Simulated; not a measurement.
Geometry relaxation, with input and output: Al2Cu

System: Al2Cu (I4/mcm, 6 atoms in the cell).
Method: DFT, PBE, plane-wave PAW, default files, scalar-relativistic, frozen cores, no spin polarisation.

It belongs to a series of runs on one base structure; here: z stretched by +3 %, ions relaxed. Figures and captions count atoms from 1; the log counts them from 0 in places.

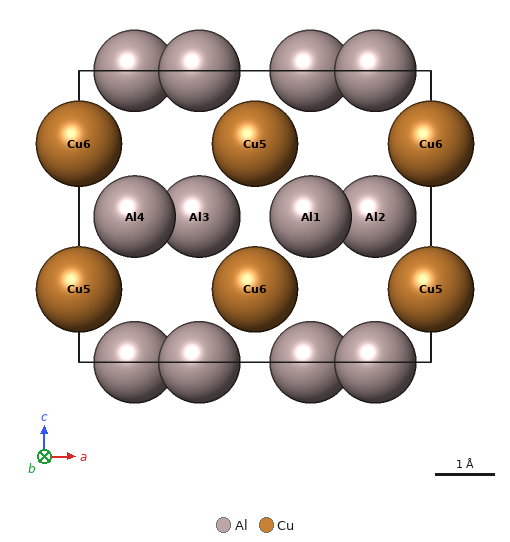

The input geometry (spheres-only view of the cell 2 times as large as that of the calculation, set on its symmetry axes, along the b axis; atoms are numbered from 1 in the order of the input).

### The input
```yaml
crystal:
  lattice:
    - [-3.0335, 3.0335, 2.511655]
    - [3.0335, -3.0335, 2.511655]
    - [3.0335, 3.0335, -2.511655]
  atoms:
    - { symbol: Al, position: [0.6581, 0.1581, 0.8162] }
    - { symbol: Al, position: [0.1581, 0.3419, 0.5] }
    - { symbol: Al, position: [0.3419, 0.8419, 0.1838] }
    - { symbol: Al, position: [0.8419, 0.6581, 0.5] }
    - { symbol: Cu, position: [0.25, 0.25, 0.0] }
    - { symbol: Cu, position: [0.75, 0.75, 0.0] }
kpoints:
  mp_grid: { grid: [12, 12, 12] }
scf:
  occupations: { method: fermi_dirac, width: 0.05 }
hamiltonian:
  xc: pbe
  pseudopotentials: { kind: paw, frozen_core: stored }
output:
  forces: true
  stress: true
  populations: true
  efg: { quadrupole_moments_barn: { Al: 0.1466, Cu: -0.22 } }
  write_density: true
  write_potential: true
  elf: true
  volumetric_format: npy
relax:
  f_tol: 0.02
  max_steps: 60
```

Machine: 1 thread of Intel Xeon @ 2.50GHz (Skylake/Cascade Lake), 189 GiB of memory available, shared host.

Launch command:
```bash
dft run input.yaml --threads 1 --pin off --max-ram 3072MiB --backend cpu --events-out ev --progress --plain --runs-dir out
```

### Log
```
Warning: output.stress: scf.convergence.dr2_threshold = 1e-7 eV (the SCF's general default) is looser than the 6e-10 eV advised for a printed stress (1e-10 eV for each atom of the cell: 6). What an SCF threshold leaves in a stress goes as its square root, and in the free energy as the threshold itself, and one threshold admits the most on a small cell: of the crystals measured, under no hybrid functional and no lock of the moments, on runs that ended without the residual-converged pass, on stresses that held no estimate of that error, the worst erred by over 100 MPa in a component at 1e-7 eV an atom and by under 5 at 1e-10. Every solve of this run answers to scf.convergence.dr2_threshold, and the tensor of one is reported: a single SCF on the reported geometry and on this run's grids (its basis.xc_grid and basis.ecutrho_ratio typed), with scf.convergence.dr2_threshold at 6e-10 eV or tighter, prints it and tightens no other solve. Else set scf.convergence.dr2_threshold to 6e-10 eV or tighter. The threshold is an SCF's pass mark: one that does not reach it within its budget of iterations ends unconverged, or closes short of it on a stop that the run arms, and scf.convergence.dr2_threshold's page says what that costs each kind of run
Engine: dft, x86_64-unknown-linux-gnu
Pseudopotentials: kind: paw
Pseudopotential: Al, paw, valence charge 3, recommended cutoff 420 eV (normal), Al.paw
Pseudopotential: Cu, paw, valence charge 19, recommended cutoff 420 eV (normal), Cu.paw
Functional definition: PBE
  parameter kappa = 0.804
  parameter beta = 0.06672455060314922
  exchange = pbe_x(kappa = kappa, mu = beta*pi^2/3)
  correlation = pbe_c(beta = beta)
Crystal: 6 atoms, lattice volume = 92.450 Å³
Basis set: ecut = 420 eV, 1833 PW (Γ), exchange–correlation on 72×72×72 points (8 copies of the dense FFT grid, shifted against one another)
Bands: 31, of which v1, the nominal top of the filled ones, is band 25 counted from 1 (24 counted from 0)
Symmetry: 16 space group operations
Space group: I4/mcm (ITA 140), of the structure as read, at distance tolerance 4.5e-5 Å
k-points: 163 of 1728
Non-local potential: Al, projectors of the file, l = 0: 2, l = 1: 2, l = 2: 1
Non-local potential: Cu, projectors of the file, l = 0: 3, l = 1: 2, l = 2: 3, l = 3: 1
PAW form: soft (Blöchl's): semilocal exchange-correlation on the pseudo side does not see the compensation charge
PAW one-centre angular grid: Al, 110 points (default); XC on 64 Gauss nodes
PAW one-centre angular grid: Cu, 590 points (default); XC on 64 Gauss nodes
Initial density: superposition of atomic densities (neutral atoms: chi_scale 0, normalization atom), corrected by the library's trained network
Initial wavefunctions: pseudopotential atomic-orbital guess
Functional: x = pbe(κ = 0.804, μ = 0.2195149727645171), c = pbe(β = 0.06672455060314922)
SCF iter   1: F=—  HF=-15401.293944 eV  |F-HF|=—  |Δ(HF+E_count)|=         —  Δρ=4.91e-3  dr2=1.82e-2  ethr=1.77e-3  ⟨swp⟩=7.9  Hψ=25150  notcnv=0  defer=15
preconditioner: auto → Kerker (q_TF=auto, 2.463 Å⁻¹)  [metal: Δε(μ)=0.008 eV  Ē_g=6.943 eV  σ=0.050 eV  W_gap=0.04  n_scr=16 (ndim 8)  ℏωp=22.5 eV  f_vac=0.000  D(μ)=2.03/eV (n_scr^D=12)]
SCF iter   2: F=—  HF=-15401.292789 eV  |F-HF|=—  |Δ(HF+E_count)|=   1.15e-3  Δρ=1.10e-3  dr2=1.15e-3  ethr=3.64e-5  ⟨swp⟩=2.0  Hψ=8777  notcnv=0  defer=81
SCF iter   3: F=—  HF=-15401.292447 eV  |F-HF|=—  |Δ(HF+E_count)|=   3.42e-4  Δρ=8.28e-4  dr2=1.07e-3  ethr=2.30e-6  ⟨swp⟩=2.4  Hψ=8474  notcnv=0  defer=81
SCF iter   4: F=—  HF=-15401.292305 eV  |F-HF|=—  |Δ(HF+E_count)|=   1.43e-4  Δρ=1.55e-4  dr2=5.67e-5  ethr=2.14e-6  ⟨swp⟩=2.5  Hψ=7170  notcnv=0  defer=81
SCF iter   5: F=—  HF=-15401.292300 eV  |F-HF|=—  |Δ(HF+E_count)|=   4.45e-6  Δρ=1.42e-4  dr2=1.17e-5  ethr=1.13e-7  ⟨swp⟩=2.0  Hψ=7231  notcnv=0  defer=81
SCF iter   6: F=-15401.292298 eV  HF=-15401.292298 eV  |F-HF|=5.62e-8  |Δ(HF+E_count)|=   2.52e-6  Δρ=1.08e-5  dr2=1.20e-7  ethr=2.00e-8  ⟨swp⟩=8.0  Hψ=36590  notcnv=0
SCF 1 converged in 6 iterations: F = -15401.292298 eV  dr2 = 1.20e-7
  greatest PAW one-centre occupation: 1.000 electrons in one spin orbital (limit 2), on the Cu atom at site 5 (counted from 0), in its partial waves of l = 0
relax step   1: F+E_penalty+E_count = -15401.29229775 eV  Δ(F+E_penalty+E_count) = +0.000e0 eV  max|allowed force component| = 6.883e-2 eV/Å  Δτ_max = 0.0000 Å  (6 SCF iters, dr2 threshold 1.00e-5 eV, accepted)
Initial density: handed on by an earlier stage of this run
Initial wavefunctions: those handed on with the density
iter 1 solved again at ethr=1.92e-6 eV; its pass at ethr=3.10e-3 eV (dr2=9.61e-4 eV) is discarded
SCF iter   1: F=—  HF=-15401.295299 eV  |F-HF|=—  |Δ(HF+E_count)|=         —  Δρ=6.61e-4  dr2=9.60e-4  ethr=1.92e-6  ⟨swp⟩=1.9  Hψ=15475  notcnv=0  defer=134
preconditioner: auto → Kerker (q_TF=auto, 2.463 Å⁻¹)  [metal: Δε(μ)=0.003 eV  Ē_g=6.922 eV  σ=0.050 eV  W_gap=0.01  n_scr=16 (ndim 8)  ℏωp=22.5 eV  f_vac=0.000  D(μ)=2.06/eV (n_scr^D=12)]
SCF iter   2: F=—  HF=-15401.295139 eV  |F-HF|=—  |Δ(HF+E_count)|=   1.59e-4  Δρ=4.34e-4  dr2=4.42e-4  ethr=1.92e-6  ⟨swp⟩=1.0  Hψ=4927  notcnv=0  defer=134
SCF iter   3: F=—  HF=-15401.295013 eV  |F-HF|=—  |Δ(HF+E_count)|=   1.27e-4  Δρ=9.79e-5  dr2=4.92e-6  ethr=8.84e-7  ⟨swp⟩=2.0  Hψ=7428  notcnv=0  defer=134
SCF iter   4: F=—  HF=-15401.295013 eV  |F-HF|=—  |Δ(HF+E_count)|=   6.87e-7  Δρ=7.11e-5  dr2=3.87e-6  ethr=9.85e-9  ⟨swp⟩=2.0  Hψ=9005  notcnv=0  defer=134
SCF iter   5: F=—  HF=-15401.295013 eV  |F-HF|=—  |Δ(HF+E_count)|=   7.12e-7  Δρ=1.28e-5  dr2=1.25e-7  ethr=7.73e-9  ⟨swp⟩=2.0  Hψ=6844  notcnv=0  defer=134
SCF iter   6: F=-15401.295013 eV  HF=-15401.295013 eV  |F-HF|=3.38e-9  |Δ(HF+E_count)|=   8.82e-9  Δρ=2.27e-6  dr2=5.85e-9  ethr=2.00e-10  ⟨swp⟩=6.5  Hψ=25321  notcnv=0
SCF 2 converged in 6 iterations: F = -15401.295013 eV  dr2 = 5.85e-9
relax step   2: F+E_penalty+E_count = -15401.29501252 eV  Δ(F+E_penalty+E_count) = -2.715e-3 eV  max|allowed force component| = 7.838e-3 eV/Å  Δτ_max = 0.0127 Å  (6 SCF iters, accepted)
```

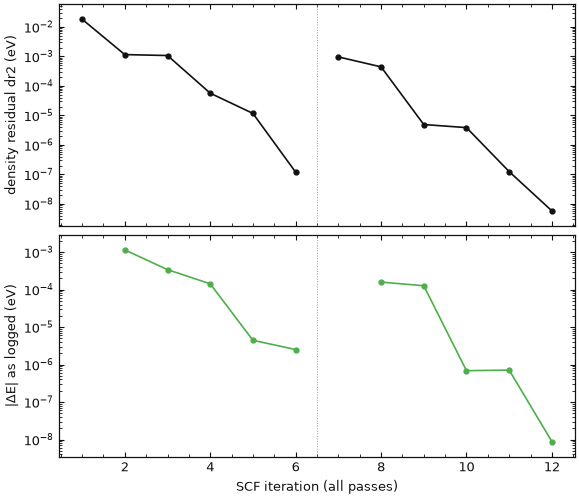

Convergence of the self-consistent field: density residual dr2 and size of the energy change against the SCF iteration. The dotted lines part the SCF passes of the relaxation: geometry steps, rejected trials and re-solves on a re-selected basis. The passes take 6 and 6 iterations.

```
NSCF: frozen V_eff on 163 k-points
the band table was solved once a step of the walk had ended and its energy, with any forces and stress, was formed, with the checks that follow a solve (21820 applications of the Hamiltonian). They found nothing against the state; the energy, forces and stress were not computed again (output.eigenvalues in the input reference)
SCF converged after 6 iterations
Free energy (F): -15401.295013 eV
Harris-Foulkes:  -15401.295013 eV  (|F-HF|=3.38e-9)
Internal energy: -15401.278027 eV  (E = F + TS)
E sigma→0 (E₀):  -15401.286520 eV
Entropy (-TS):   -0.016985 eV (-2.831 meV/atom)
Fermi energy:    9.884408 eV
--- Per-component energies (eV) ---
  E_band       = -948.206220
  E_kinetic    = 688.172469
  E_local      = -12442.711616  (includes V_loc(G=0)·N_el)
  E_nonlocal   = 810.091722
  E_hartree    = 5623.425301
  E_xc         = -338.579991
  E_vxc        = -347.770111  (∫ρ·V_xc dr)
  E_paw        = -5186.364669  (= ΣΔE_a)
  E_vpaw       = -902.846434  (= ΣTr[D̂ρ^β])
  E_aug_tail   = 0.000566  (compensation charges beyond the density's cutoff)
  E_ewald      = -4555.311809
  E_smearing   = -0.016985  (= −TS)
  E_closure    = 0.000000  (closes the sum)
  Σ components = -15401.295013   (vs F -15401.295013, Δ=0.00e0)
--- Forces (eV/Å), atoms counted from 1 ---
  atom   1  Al     0.00783755     0.00783755     0.00000000
  atom   2  Al    -0.00783755     0.00783755     0.00000000
  atom   3  Al    -0.00783755    -0.00783755     0.00000000
  atom   4  Al     0.00783755    -0.00783755     0.00000000
  atom   5  Cu    -0.00000000     0.00000000     0.00000000
  atom   6  Cu     0.00000000    -0.00000000     0.00000000
  max |Σ_I F_I| component: 1.73e-17 eV/Å
--- Stress (GPa, compression-positive) ---
       -1.990323       0.000000       0.000000
        0.000000      -1.990323       0.000000
       -0.000000      -0.000000      -4.683899
  P = ⅓ Tr σ = -2.8882 GPa (-28.882 kbar)
--- PAW observables at the nuclei: V_zz in 10²¹ V/m², potentials from the cell's mean, atoms counted from 1 ---
  atom   1  Al V_zz =    -0.843743   η = 0.5706   by run symmetry: allowed   C_q = -2.9909 MHz
            electrostatic potential = -1230.783805 V   contact ρ = none
  atom   2  Al V_zz =    -0.843743   η = 0.5706   by run symmetry: allowed   C_q = -2.9909 MHz
            electrostatic potential = -1230.783805 V   contact ρ = none
  atom   3  Al V_zz =    -0.843743   η = 0.5706   by run symmetry: allowed   C_q = -2.9909 MHz
            electrostatic potential = -1230.783805 V   contact ρ = none
  atom   4  Al V_zz =    -0.843743   η = 0.5706   by run symmetry: allowed   C_q = -2.9909 MHz
            electrostatic potential = -1230.783805 V   contact ρ = none
  atom   5  Cu V_zz =    -1.770528   η = 0.0000   by run symmetry: allowed   C_q = +9.4185 MHz
            electrostatic potential = -3755.450247 V   contact ρ = none
  atom   6  Cu V_zz =    -1.770528   η = 0.0000   by run symmetry: allowed   C_q = +9.4185 MHz
            electrostatic potential = -3755.450247 V   contact ρ = none
--- Band table (eV; the first three rows and the last of 163) ---
  k-point 0: bands = ["-103.6923", "-103.6866", "-61.0662", "-61.0662", "-61.0602", "-61.0602", "-61.0424", "-60.9744", "-0.6077", "4.8013", "4.9706", "4.9706", "5.0903", "5.8977", "5.9672", "6.2744", "6.5495", "6.7539", "6.7539", "7.1932", "7.1932", "8.1667", "8.4131", "8.6858", "8.6858", "9.0756", "9.4459", "10.0644", "11.0871", "11.0871", "11.2513"]
  k-point 1: bands = ["-103.6923", "-103.6866", "-61.0662", "-61.0662", "-61.0602", "-61.0602", "-61.0423", "-60.9744", "-0.5510", "4.7268", "4.9539", "4.9895", "5.0647", "5.8668", "5.9768", "6.2508", "6.4912", "6.6773", "6.7532", "6.7539", "7.2726", "8.2684", "8.4713", "8.5225", "8.7416", "9.0716", "9.7611", "10.3714", "11.2581", "11.3102", "11.3842"]
  k-point 2: bands = ["-103.6923", "-103.6865", "-61.0663", "-61.0662", "-61.0602", "-61.0602", "-61.0423", "-60.9744", "-0.3814", "4.3521", "4.9092", "5.0443", "5.0577", "5.7942", "6.0052", "6.1394", "6.1423", "6.4037", "6.7514", "6.7540", "7.4880", "7.9380", "8.0813", "8.7087", "8.8598", "8.9851", "10.7506", "11.0383", "11.7137", "11.7797", "11.8739"]
  k-point 162: bands = ["-103.6923", "-103.6865", "-61.0663", "-61.0663", "-61.0602", "-61.0602", "-61.0423", "-60.9744", "3.1773", "3.2359", "3.3356", "3.3356", "4.6417", "5.1414", "5.3167", "5.3167", "5.7562", "5.9222", "5.9745", "6.2530", "6.7445", "6.7445", "6.7456", "8.0543", "12.3025", "12.8176", "12.8176", "13.2085", "13.6119", "14.3154", "14.3154"]
--- Relaxed structure (2 steps of the walk, 2 accepted, 0 SCFs on fresh bases) ---
  F+E_penalty+E_count = -15401.29501252 eV   max|allowed force component| = 7.838e-3 eV/Å
  atoms:
    - { symbol: Al, position: [0.6595777903059006, 0.1595777903059007, 0.8191555806118013] }
    - { symbol: Al, position: [0.1595777903059007, 0.34042220969409925, 0.49999999999999994] }
    - { symbol: Al, position: [0.3404222096940993, 0.8404222096940993, 0.18084441938819862] }
    - { symbol: Al, position: [0.8404222096940992, 0.6595777903059006, 0.49999999999999994] }
    - { symbol: Cu, position: [0.25, 0.25, 4.7654619965298793e-20] }
    - { symbol: Cu, position: [0.75, 0.75, 4.765461996529879e-20] }
--- Löwdin populations: 6 sites ---
  site symbol       q [e]
     0     Al      3.2357
     1     Al      3.2357
     2     Al      3.2357
     3     Al      3.2357
     4     Cu     18.3626
     5     Cu     18.3626
  spilling = 0.006643 (of n_electrons = 50.000000)
```

### File v_z.tsv
```
# z_ang	v_es[eV]	v_tot[eV]
# format = dft-planar-average/11
# xc	pbe
# density_cutoff_ev	1680
# datasets	Al=:simpson_from_first_knot:soft	Cu=:simpson_from_first_knot:soft
# lattice	-3.033500000	3.033500000	2.511655000
# lattice	3.033500000	-3.033500000	2.511655000
# lattice	3.033500000	3.033500000	-2.511655000
# sites	6
# site	13	0.968158454	4.001658454	0.000000000
# site	13	2.065341546	0.968158454	-0.000000000
# site	13	2.065341546	-0.968158454	2.511655000
# site	13	0.968158454	2.065341546	2.511655000
# site	29	-0.000000000	0.000000000	1.255827500
# site	29	-0.000000000	0.000000000	3.767482500
0.000000	-1.915668e0	-1.412688e1
0.138088	-1.677501e0	-1.382454e1
0.276177	-9.498896e-1	-1.292524e1
0.414265	2.821154e-1	-1.144430e1
0.552354	1.941850e0	-9.472825e0
0.690442	3.786125e0	-7.274226e0
0.828530	5.456032e0	-5.240623e0
0.966619	6.641424e0	-3.720016e0
1.104707	7.216740e0	-2.865001e0
1.242796	7.293710e0	-2.565692e0
1.380884	7.042353e0	-2.627381e0
1.518972	6.561625e0	-2.916572e0
1.657061	6.027750e0	-3.310136e0
1.795149	5.640129e0	-3.737606e0
1.933238	5.478302e0	-4.106777e0
2.071326	5.478762e0	-4.341339e0
2.209414	5.539178e0	-4.468347e0
2.347503	5.594193e0	-4.527071e0
2.485591	5.615328e0	-4.540033e0
2.623680	5.594193e0	-4.527071e0
2.761768	5.539178e0	-4.468347e0
2.899856	5.478762e0	-4.341339e0
3.037945	5.478302e0	-4.106777e0
3.176033	5.640129e0	-3.737606e0
3.314122	6.027750e0	-3.310136e0
3.452210	6.561625e0	-2.916572e0
3.590298	7.042353e0	-2.627381e0
3.728387	7.293710e0	-2.565692e0
3.866475	7.216740e0	-2.865001e0
4.004564	6.641424e0	-3.720016e0
4.142652	5.456032e0	-5.240623e0
4.280740	3.786125e0	-7.274226e0
4.418829	1.941850e0	-9.472825e0
4.556917	2.821154e-1	-1.144430e1
4.695006	-9.498896e-1	-1.292524e1
4.833094	-1.677501e0	-1.382454e1
```

### Trajectory as extended XYZ (Å, eV, eV/Å), 2 frames, from step=1 to step=2
```
6
Lattice="-3.0335 3.0335 2.5117 3.0335 -3.0335 2.5117 3.0335 3.0335 -2.5117" Properties=species:S:1:pos:R:3:forces:R:3 step=1 energy=-15401.29230
Al    0.9592    3.9927    0.0000    0.0688   0.0688   0.0000
Al    2.0743    0.9592    0.0000   -0.0688   0.0688   0.0000
Al    2.0743   -0.9592    2.5117   -0.0688  -0.0688   0.0000
Al    0.9592    2.0743    2.5117    0.0688  -0.0688   0.0000
Cu    0.0000    0.0000    1.2558    0.0000   0.0000   0.0000
Cu    0.0000    0.0000    3.7675    0.0000   0.0000   0.0000
6
Lattice="-3.0335 3.0335 2.5117 3.0335 -3.0335 2.5117 3.0335 3.0335 -2.5117" Properties=species:S:1:pos:R:3:forces:R:3 step=2 energy=-15401.29501
Al    0.9682    4.0017    0.0000    0.0078   0.0078   0.0000
Al    2.0653    0.9682    0.0000   -0.0078   0.0078   0.0000
Al    2.0653   -0.9682    2.5117   -0.0078  -0.0078   0.0000
Al    0.9682    2.0653    2.5117    0.0078  -0.0078   0.0000
Cu    0.0000    0.0000    1.2558    0.0000   0.0000   0.0000
Cu    0.0000    0.0000    3.7675    0.0000   0.0000   0.0000
```

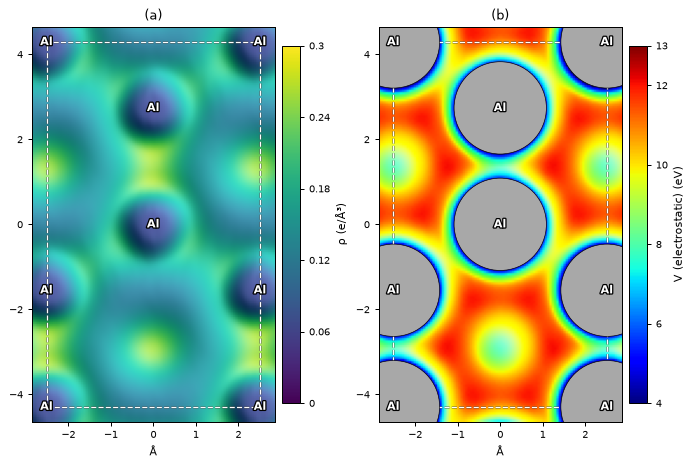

(a) valence pseudo-density; (b) electrostatic potential energy of an electron on the (110) plane of the conventional cell. Grey discs, where drawn, cover atomic cores. The section cuts through Al sites. Al–Al (2.74 Å): ρ at the midpoint is about 0.25 e/Å³. Al–Al (2.95 Å): ρ is about 0.19 e/Å³ halfway. Away from the nuclei the density in this plane falls to 0.11 e/Å³ at its lowest. Outside the cores the potential energy rises away from the atoms and is highest about 1.8 Å from the nearest atoms; outside the discs it spans about 7 eV, and its zero is arbitrary. Core electrons are frozen (PAW), so the fields are smoothed inside the atomic spheres.

### Summary

```tsv
quantity	value
outcome	converged
space group (tolerance 0.01 Å)	I4/mcm (140)
electrons treated	50
free energy	−15401.2950 eV
Fermi energy	9.884 eV
pressure	−2.89 GPa
final volume	92.45 Å³
field gradient V_zz (10²¹ V/m²)	Al −0.84, Al −0.84, Al −0.84, Al −0.84, Cu −1.77, Cu −1.77
largest force (length of the vector) at the end, held atoms and coordinates included	0.011 eV/Å
final cell	a = 4.971 Å, b = 4.971 Å, c = 4.971 Å, α = 104.79°, β = 104.79°, γ = 119.31°
wall time	2 min
peak memory	0.72 GiB
```

### Notes

The program warns: the SCF threshold is looser than advised for the printed stress.
